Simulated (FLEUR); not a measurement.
**FeCo (Wairauite): energy against a fixed spin moment**

Aim: the energy of FeCo (Wairauite) as a function of its total spin moment.

Main program and level: FLEUR MaX-R8.1; PBE; all-electron FLAPW, Dirac cores, scalar-relativistic bands.

### 1. Set-up

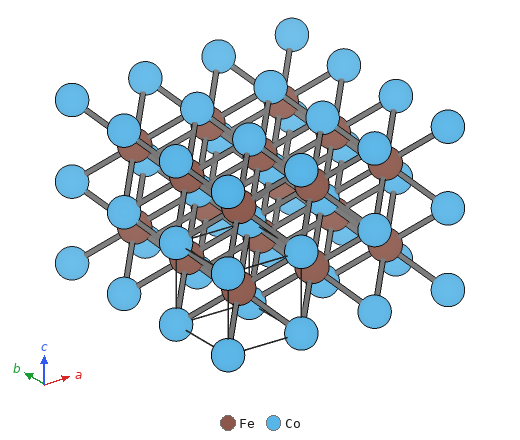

The cell as given, from a free direction (iron brown, cobalt blue). 3×3×2 cells are drawn. Some periodic images of atoms are drawn too.

As a file:

```
Fe Co
1.0
     2.85700    0.00000    0.00000
     0.00000    2.85700    0.00000
     0.00000    0.00000    2.85700
Fe Co
1 1
Direct
  0.50000 0.50000 0.50000
  0.00000 0.00000 0.00000
```

### 2. Unconstrained state

The free run tells which range of moments is worth scanning.

inpgen writes inp.xml from crystal.txt; cutoffs, mixing, functional, smearing and local orbitals are then set in the file. The k list default-1 (kpts.xml, not shown) is a Γ-centred 10×10×10 mesh; where the ranks do not divide the number of points, some are split in two of half the weight.

inp.xml

```
<?xml version="1.0" encoding="UTF-8" standalone="no"?>
<fleurInput fleurInputVersion="0.39">
   <comment>
      FeCo
   </comment>
   <calculationSetup>
      <cutoffs Kmax="3.6" Gmax="10.8" GmaxXC="10.8" numbands="0"/>
      <scfLoop itmax="90" minDistance="0.00002" maxIterBroyd="15" imix="Anderson" alpha="0.05" precondParam="0.0" spinf="2.0" sdNocoIR="T"/>
      <coreElectrons ctail="T" frcor="F" kcrel="0" coretail_lmax="0"/>
      <xcFunctional name="pbe" relativisticCorrections="F"/>
      <magnetism jspins="2"/>
      <soc l_soc="F" theta="0.0" phi="0.0" spav="F"/>
      <expertModes spex="0" secvar="F"/>
      <geometryOptimization l_f="F" forcealpha="1.0" forcemix="BFGS" epsdisp="0.00001" epsforce="0.00001"/>
      <ldaU l_linMix="F" mixParam="0.05" spinf="1.0"/>
   </calculationSetup>
   <cell>
      <bzIntegration valenceElectrons="33.0" mode="hist" fermiSmearingEnergy="0.00183747">
         <kPointListSelection listName="default-1"/>
         <xi:include xmlns:xi="http://www.w3.org/2001/XInclude" href="kpts.xml"> </xi:include>
      </bzIntegration>
      <xi:include xmlns:xi="http://www.w3.org/2001/XInclude" href="sym.xml"> </xi:include>
      <bulkLattice scale="1.0">
         <bravaisMatrix>
            <row-1>    5.3989475379821998     0.0000000000000000     0.0000000000000000</row-1>
            <row-2>    0.0000000000000000     5.3989475379821998     0.0000000000000000</row-2>
            <row-3>    0.0000000000000000     0.0000000000000000     5.3989475379821998</row-3>
         </bravaisMatrix>
      </bulkLattice>
   </cell>
   <atomSpecies>
      <species name="Iron (Fe) 2.801" element="Fe" atomicNumber="26">
         <mtSphere radius="2.28" gridPoints="753" logIncrement="0.016"/>
         <atomicCutoffs lmax="8" lnonsphr="6"/>
         <electronConfig flipSpins="F">
            <coreConfig>(1s1/2) (2s1/2) (2p1/2) (2p3/2)</coreConfig>
            <valenceConfig>(3s1/2) (3p1/2) (3p3/2) (4s1/2) (3d3/2) (3d5/2)</valenceConfig>
            <stateOccupation state="(3d3/2)" spinUp="1.4005" spinDown="0.9995"/>
            <stateOccupation state="(3d5/2)" spinUp="3.0" spinDown="0.6"/>
         </electronConfig>
         <energyParameters s="4" p="4" d="3" f="4"/>
         <lo type="SCLO" l="0" n="3" eDeriv="0"/>
         <lo type="SCLO" l="1" n="3" eDeriv="0"/>
      </species>
      <species name="Cobalt (Co2.000" element="Co" atomicNumber="27">
         <mtSphere radius="2.28" gridPoints="753" logIncrement="0.016"/>
         <atomicCutoffs lmax="8" lnonsphr="6"/>
         <electronConfig flipSpins="F">
            <coreConfig>(1s1/2) (2s1/2) (2p1/2) (2p3/2)</coreConfig>
            <valenceConfig>(3s1/2) (3p1/2) (3p3/2) (4s1/2) (3d3/2) (3d5/2)</valenceConfig>
            <stateOccupation state="(3d3/2)" spinUp="1.5" spinDown="1.3"/>
            <stateOccupation state="(3d5/2)" spinUp="3.0" spinDown="1.2"/>
         </electronConfig>
         <energyParameters s="4" p="4" d="3" f="4"/>
         <lo type="SCLO" l="0" n="3" eDeriv="0"/>
         <lo type="SCLO" l="1" n="3" eDeriv="0"/>
      </species>
   </atomSpecies>
   <atomGroups>
      <atomGroup species="Iron (Fe) 2.801">
         <relPos label="                   1">1.000/2.000 1.000/2.000 1.000/2.000</relPos>
         <force calculate="T" relaxXYZ="TTT"/>
      </atomGroup>
      <atomGroup species="Cobalt (Co2.000">
         <relPos label="                   2">.0000000000 .0000000000 .0000000000</relPos>
         <force calculate="T" relaxXYZ="TTT"/>
      </atomGroup>
   </atomGroups>
   <output dos="F" band="F" slice="F">
      <bandDOS minEnergy="-.5*Htr" maxEnergy="0.5*Htr" sigma="0.015" storeEVData="T"/>
      <plotting iplot="0" polar="F">
         <plot TwoD="T" vec1="  1.0  0.0  0.0" vec2="  0.0  1.0  0.0" vec3="  0.0  0.0  1.0" zero="  0.0  0.0  0.0" file="plot"/>
      </plotting>
      <moessbauerParams electricFieldGradient="F" isomerShift="F" coreHyperfine="F" valenceHyperfine="F"/>
   </output>
</fleurInput>
```

crystal.txt

```
FeCo
&input film=F cartesian=F /
2.85700000000  0.00000000000  0.00000000000
0.00000000000  2.85700000000  0.00000000000
0.00000000000  0.00000000000  2.85700000000
1.8897261246
1.0 1.0 1.0

2
26 0.50000000000  0.50000000000  0.50000000000 : 2.801
27 0.00000000000  0.00000000000  0.00000000000 : 2.000

&kpt div1=10 div2=10 div3=10 gamma=T /
```

Run with:

```bash
$ OMP_NUM_THREADS=1 inpgen -f crystal.txt > inpgen.log  # inp.xml is then edited as shown
$ OMP_NUM_THREADS=1 mpirun -n 4 fleur_MPI > fleur.log
```

Output:

```text
Welcome to FLEUR        (www.flapw.de)
      MaX-Release 8.1          (www.max-centre.eu)

 ========== k-point set info ==========
 Selected k-point list: default-1
 k-point list type: mesh
 10 x 10 x 10
 Number of k points: 56

 ------------Calculation Setup---------------------------
 Number of MPI-tasks      :            4
 Number of PE/node        :            4
 Number of OMP-threads    :            1
 k-points in parallel     :            4
 pe's per k-point         :            1
 No of k-point loops      :           14
 Eigenvalue solver        :       lapack
 Number of basis functions:          148
 Approximate size of matrices (H+S) per k-point:         0.000 GB
 --------------------------------------------------------
 Iteration:     1   Distance:      15.99679615 me/bohr^3
 Iteration:     2   Distance:      11.89996469 me/bohr^3
 Iteration:     3   Distance:      11.16260520 me/bohr^3
 Iteration:     4   Distance:       8.18343117 me/bohr^3
 Iteration:     5   Distance:       6.17143077 me/bohr^3
 Iteration:     6   Distance:       1.97003516 me/bohr^3
 Iteration:     7   Distance:       1.44764130 me/bohr^3
 Iteration:     8   Distance:       1.28572677 me/bohr^3
 Iteration:     9   Distance:       0.51833008 me/bohr^3
 Iteration:    10   Distance:       0.35302891 me/bohr^3
 Iteration:    11   Distance:       0.23981668 me/bohr^3
 Iteration:    12   Distance:       0.18688971 me/bohr^3
 Iteration:    13   Distance:       0.11873441 me/bohr^3
 Iteration:    14   Distance:       0.06438245 me/bohr^3
 Iteration:    15   Distance:       0.04619641 me/bohr^3
 Iteration:    16   Distance:       0.02749721 me/bohr^3
 Iteration:    17   Distance:       0.02391558 me/bohr^3
 Iteration:    18   Distance:       0.01978758 me/bohr^3
 Iteration:    19   Distance:       0.00515505 me/bohr^3
 Iteration:    20   Distance:       0.00127399 me/bohr^3
 Iteration:    21   Distance:       0.00111899 me/bohr^3
 Iteration:    22   Distance:       0.00026524 me/bohr^3
 Iteration:    23   Distance:       0.00010652 me/bohr^3
 Iteration:    24   Distance:       0.00004505 me/bohr^3
 Iteration:    25   Distance:       0.00000452 me/bohr^3

 ********************************************************************
 Run finished successfully
 Stop message:
   all done
 ********************************************************************

--- out.xml (last complete iteration) ---
<iteration numberForCurrentRun="   25" overallNumber="   25">
         <energyParameters units="Htr">
            <atomicEP atomType="1" spin="1" branch="4s" branchLowest="-2.91" branchHighest="1.89" value="0.1893156237"/>
            <atomicEP atomType="1" spin="1" branch="4p" branchLowest="-1.65" branchHighest="2.47" value="0.3222697912"/>
            <atomicEP atomType="1" spin="1" branch="3d" branchLowest="-9.99" branchHighest="0.37" value="0.2438943607"/>
            <atomicEP atomType="1" spin="1" branch="4f" branchLowest="-9.99" branchHighest="3.52" value="0.6356181989"/>
            <loAtomicEP atomType="1" spin="1" branch="3s" branchLowest="-29.55" branchHighest="-2.91" value="-2.9168975465"/>
            <loAtomicEP atomType="1" spin="1" branch="3p" branchLowest="-25.08" branchHighest="-1.65" value="-1.6689823844"/>
            <atomicEP atomType="2" spin="1" branch="4s" branchLowest="-3.19" branchHighest="1.79" value="0.1996496167"/>
            <atomicEP atomType="2" spin="1" branch="4p" branchLowest="-1.83" branchHighest="2.38" value="0.3378581161"/>
            <atomicEP atomType="2" spin="1" branch="3d" branchLowest="-9.99" branchHighest="0.36" value="0.2513031143"/>
            <atomicEP atomType="2" spin="1" branch="4f" branchLowest="-9.99" branchHighest="3.60" value="0.6558842893"/>
            <loAtomicEP atomType="2" spin="1" branch="3s" branchLowest="-32.44" branchHighest="-3.19" value="-3.1907864500"/>
            <loAtomicEP atomType="2" spin="1" branch="3p" branchLowest="-27.69" branchHighest="-1.83" value="-1.8408895657"/>
            <atomicEP atomType="1" spin="2" branch="4s" branchLowest="-2.79" branchHighest="1.98" value="0.1925905775"/>
            <atomicEP atomType="1" spin="2" branch="4p" branchLowest="-1.53" branchHighest="2.56" value="0.3185967026"/>
            <atomicEP atomType="1" spin="2" branch="3d" branchLowest="-9.99" branchHighest="0.49" value="0.3297562828"/>
            <atomicEP atomType="1" spin="2" branch="4f" branchLowest="-9.99" branchHighest="3.61" value="0.6267273176"/>
            <loAtomicEP atomType="1" spin="2" branch="3s" branchLowest="-29.49" branchHighest="-2.79" value="-2.7953179927"/>
            <loAtomicEP atomType="1" spin="2" branch="3p" branchLowest="-25.04" branchHighest="-1.53" value="-1.5503548943"/>
            <atomicEP atomType="2" spin="2" branch="4s" branchLowest="-3.10" branchHighest="1.84" value="0.1864983269"/>
            <atomicEP atomType="2" spin="2" branch="4p" branchLowest="-1.74" branchHighest="2.43" value="0.3188577342"/>
            <atomicEP atomType="2" spin="2" branch="3d" branchLowest="-9.99" branchHighest="0.44" value="0.3081612241"/>
            <atomicEP atomType="2" spin="2" branch="4f" branchLowest="-9.99" branchHighest="3.65" value="0.6327717204"/>
            <loAtomicEP atomType="2" spin="2" branch="3s" branchLowest="-32.40" branchHighest="-3.10" value="-3.1083503419"/>
            <loAtomicEP atomType="2" spin="2" branch="3p" branchLowest="-27.66" branchHighest="-1.74" value="-1.7606887692"/>
         </energyParameters>
         <bandgap value="0.0007140434" units="eV"/>
         <sumValenceSingleParticleEnergies value="-28.2111006773" units="Htr"/>
         <FermiEnergy value="0.3552274856" units="Htr"/>
         <valenceDensity>
            <mtCharges spin="1">
               <mtCharge atomType="1" total="8.8180387" s="1.1927086" p="3.1710197" d="4.4374093" f="0.0127697"/>
               <mtCharge atomType="2" total="8.9020910" s="1.2059513" p="3.1811705" d="4.4972796" f="0.0132496"/>
            </mtCharges>
            <mtCharges spin="2">
               <mtCharge atomType="1" total="5.9635351" s="1.1851677" p="3.1986603" d="1.5644204" f="0.0124347"/>
               <mtCharge atomType="2" total="7.0810938" s="1.2123715" p="3.2210351" d="2.6361390" f="0.0093126"/>
            </mtCharges>
            <spinDependentCharge spin="1" total="18.7809465" interstitial="1.0608168" mtSpheres="17.7201297"/>
            <spinDependentCharge spin="2" total="14.2190535" interstitial="1.1744246" mtSpheres="13.0446289"/>
            <totalCharge value="33.0000000000"/>
         </valenceDensity>
         <coreStates atomType="     1" atomicNumber=" 26" spin="1" kinEnergy="    574.5857170385" eigValSum="   -361.3643356918" lostElectrons=" 0.000000">
            <state n="1" l="0" j="0.5" energy="-256.5557604860" weight="1.0000000000"/>
            <state n="2" l="0" j="0.5" energy="-29.5483214422" weight="1.0000000000"/>
            <state n="2" l="1" j="0.5" energy="-25.3921455959" weight="1.0000000000"/>
            <state n="2" l="1" j="1.5" energy="-24.9340540838" weight="2.0000000000"/>
         </coreStates>
         <coreStates atomType="     1" atomicNumber=" 26" spin="2" kinEnergy="    575.1366690609" eigValSum="   -361.1892149977" lostElectrons=" 0.000000">
            <state n="1" l="0" j="0.5" energy="-256.5561815461" weight="1.0000000000"/>
            <state n="2" l="0" j="0.5" energy="-29.4945950172" weight="1.0000000000"/>
            <state n="2" l="1" j="0.5" energy="-25.3523278777" weight="1.0000000000"/>
            <state n="2" l="1" j="1.5" energy="-24.8930552783" weight="2.0000000000"/>
         </coreStates>
         <coreStates atomType="     2" atomicNumber=" 27" spin="1" kinEnergy="    624.7362374731" eigValSum="   -393.8918488036" lostElectrons=" 0.000000">
            <state n="1" l="0" j="0.5" energy="-278.3717976646" weight="1.0000000000"/>
            <state n="2" l="0" j="0.5" energy="-32.4388517007" weight="1.0000000000"/>
            <state n="2" l="1" j="0.5" energy="-28.0566160207" weight="1.0000000000"/>
            <state n="2" l="1" j="1.5" energy="-27.5122917088" weight="2.0000000000"/>
         </coreStates>
         <coreStates atomType="     2" atomicNumber=" 27" spin="2" kinEnergy="    625.1281081853" eigValSum="   -393.7649994217" lostElectrons=" 0.000000">
            <state n="1" l="0" j="0.5" energy="-278.3721107095" weight="1.0000000000"/>
            <state n="2" l="0" j="0.5" energy="-32.3998077173" weight="1.0000000000"/>
            <state n="2" l="1" j="0.5" energy="-28.0278521897" weight="1.0000000000"/>
            <state n="2" l="1" j="1.5" energy="-27.4826144026" weight="2.0000000000"/>
         </coreStates>
         <allElectronCharges>
            <spinDependentCharge spin="1" total="28.7809465" interstitial="1.0608168" mtSpheres="27.7201297"/>
            <spinDependentCharge spin="2" total="24.2190535" interstitial="1.1744246" mtSpheres="23.0446289"/>
            <totalCharge value="53.0000000004"/>
         </allElectronCharges>
         <magneticMomentsInMTSpheres units="muBohr">
            <globalMagMoment atomType="1" vec="0.00000   0.00000   2.85450"/>
            <localMagMoment atomType="1" vec="0.00000   0.00000   2.85450"/>
            <globalMagMoment atomType="2" vec="0.00000   0.00000   1.82100"/>
            <localMagMoment atomType="2" vec="0.00000   0.00000   1.82100"/>
         </magneticMomentsInMTSpheres>
         <moessbauerParams unitsHFF="kG" unitsIS="e/bohr^3" unitsEFG="Htr/bohr^2">
         </moessbauerParams>
         <totalEnergy value="    -2666.2833170663" units="Htr">
            <sumOfEigenvalues value="    -1538.4214995921">
               <coreElectrons value="-1510.2103989148"/>
               <valenceElectrons value="-28.2111006773"/>
            </sumOfEigenvalues>
            <densityCoulombPotentialIntegral value="-4092.6243274210"/>
            <densityEffectivePotentialIntegral value="-4242.7818625769"/>
            <chargeDenXCDenIntegral value="-115.6563701740"/>
            <FockExchangeEnergyValence value="0.0000000000"/>
            <FockExchangeEnergyCore value="0.0000000000"/>
            <atomTypeDependentContributions atomType="1">
               <electronNucleiInteractionDifferentMTs value="1519.3299597119"/>
               <MadelungTerm value="-10.9973765935"/>
            </atomTypeDependentContributions>
            <atomTypeDependentContributions atomType="2">
               <electronNucleiInteractionDifferentMTs value="1667.9478571669"/>
               <MadelungTerm value="-10.3999526942"/>
            </atomTypeDependentContributions>
            <tkbTimesEntropy value="0.0004050980"/>
            <freeEnergy value="-2666.2837221643"/>
            <extrapolationTo0K value="-2666.2835196153"/>
         </totalEnergy>
         <densityConvergence units="me/bohr^3">
            <chargeDensity spin="1" distance="0.0000024927"/>
            <chargeDensity spin="2" distance="0.0000026950"/>
            <overallChargeDensity distance="0.0000045201"/>
            <spinDensity distance="0.0000025538"/>
         </densityConvergence>
      </iteration>
```

It took 17 s on 4 MPI ranks of Intel Xeon Platinum 8259CL at 2.50GHz (Skylake/Cascade Lake), shared host; peak memory 0.25 GiB; 68 s of CPU time.

Spin moment in the muffin-tin sphere by atom:

```
atom  spin moment in the muffin-tin sphere (μB)
 Fe1                                       2.85
 Co2                                       1.82
```

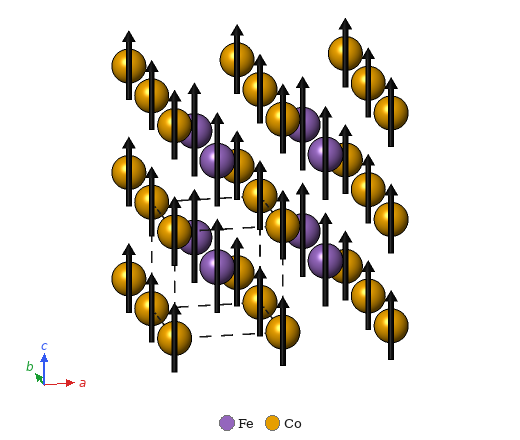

Spin moment in the muffin-tin sphere as arrows, the longest 2.85 μB. Up and down stand for the sign. Arrows give size and sign along the axis of quantisation, drawn up and down the page. 2×2×2 cells are drawn. Some periodic images of atoms are drawn too.

Numbers from this step:

```yaml
free_energy: -72553.2762 eV
program_s_band_gap_on_this_mesh_in_a_metal_only_a_level_spacing: 7.14e-4 eV
magnetization: 4.562 μB
final_state: ferromagnetic
```

After 25 cycles the largest moment stands at 2.85 μB.

(Continued in part 2 of 2.)

[Logs and program files are shortened in this print: banners, set-up blocks, solver, clock and traceback lines can be left out without a mark of their own.]

[Logs are printed without paths, hosts, clocks, repeated set-up lines and the standing remarks that a program may print on its own settings, such as how far it seeks lower states.]

[Hosts, paths, dates, database ids (printed as entryN), source tags and the programs' standing remarks are cut or masked in the printed files.]

[Where a cell is said to come from a database of computed structures, the database is the Materials Project.]
